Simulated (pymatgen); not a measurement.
# Site occupancy in a powder pattern: I for Cl in BaCl₂O₈

BaCl₂O₈ (space group Fddd, No. 70), with a = 7.286 Å, b = 11.688 Å and c = 14.304 Å. Kinematic patterns for neutrons of 1.622 Å, with 40 % of the Cl atoms replaced at random by I. Each pattern is scaled to its strongest line.

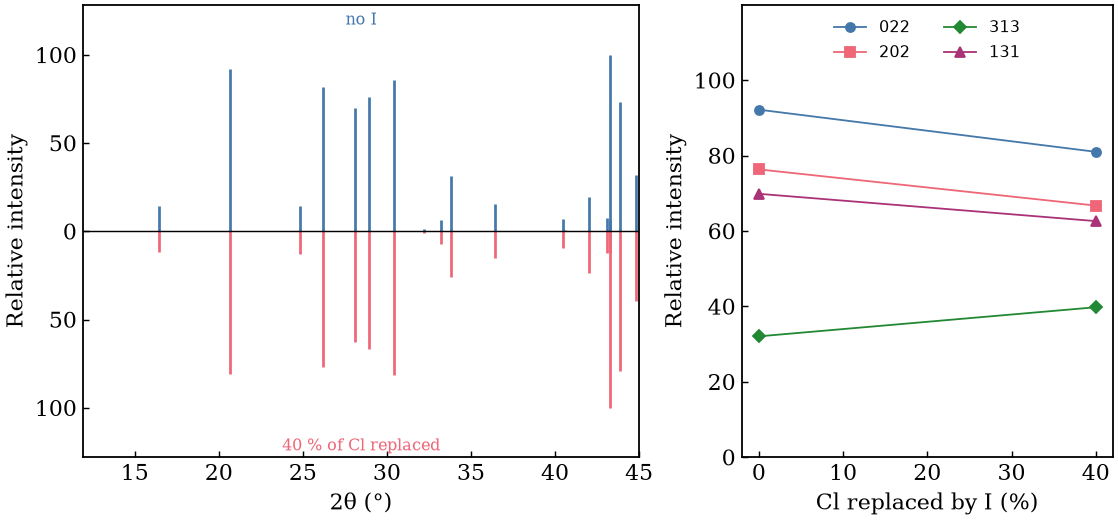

(022) at 20.65° changes most, from 92 % of the strongest line to 81 %. For neutrons Cl has a scattering length of 9.6 fm and I one of 5.3 fm, so the site's average goes to 7.9 fm. The cell was kept fixed, so the lines stay where they are; in a real solid solution the lattice constants would change too and shift them.

Values given without a source come from calculations.

Run times and hardware (pymatgen, neutron powder pattern, BaCl2O8): 2 runs, 1.2 s each, on 1 thread of Arm Neoverse V2, shared host.
